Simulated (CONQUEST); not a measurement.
System: PbF₂, space group Fm-3m (No. 225).

Structure:
```xyz
6
Lattice="4.1912 0.0000 0.0000 0.0000 4.1912 0.0000 0.0000 0.0000 5.9273" Properties=species:S:1:pos:R:3 pbc="T T T"
Pb    0.0000    0.0000    0.0000
Pb    2.0956    2.0956    2.9637
F     0.0000    2.0956    1.4818
F     2.0956    0.0000    4.4455
F     0.0000    2.0956    4.4455
F     2.0956    0.0000    1.4818
```

Computed with CONQUEST 1.3: DFT in numerical atomic orbitals with pseudopotentials, no spin polarisation; energies at scaled volumes of the given cell, shape and fractions fixed, counted from the fit's minimum, third-order Birch-Murnaghan fit. Level: PBE.

k mesh 6×6×5; occupations Fermi–Dirac; smearing width 0.05 eV; potentials PseudoDojo NC PBE; program settings basis SZP, grid points 48,48,64.

Describe the result: the energy and pressure against volume. The volume takes the values 16.31, 16.66, 17.01, 17.35, 17.70, 18.05, 18.39 Å³/atom.

A third-order Birch–Murnaghan fit gives V0 = 17.90 Å³/atom, B0 = 79.5 GPa and B′ = 4.3. The energy is 41.20 meV/atom at volume 16.31 Å³/atom and 3.26 meV/atom at 18.39 Å³/atom; the lowest computed point is at volume 18.05 Å³/atom (0.25 meV/atom), in a single well. The pressure falls from 9.06 GPa at volume 16.31 Å³/atom to −2.08 GPa at 18.39 Å³/atom, and changes sign near 17.91 Å³/atom.

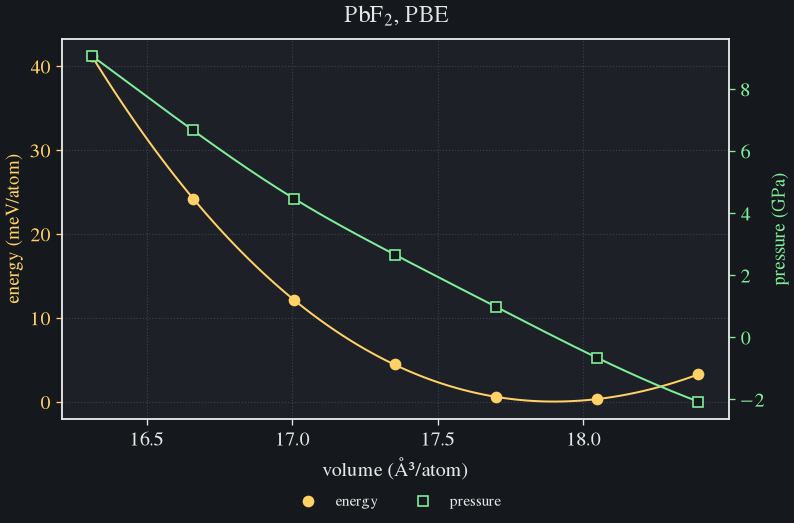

Keep in mind: small atomic basis; spin-orbit coupling left out, heavy elements.

The PBE equation of state behind this took 4.2 min on one thread of Intel Xeon Platinum 8488C (Sapphire Rapids). The host was shared with other jobs.
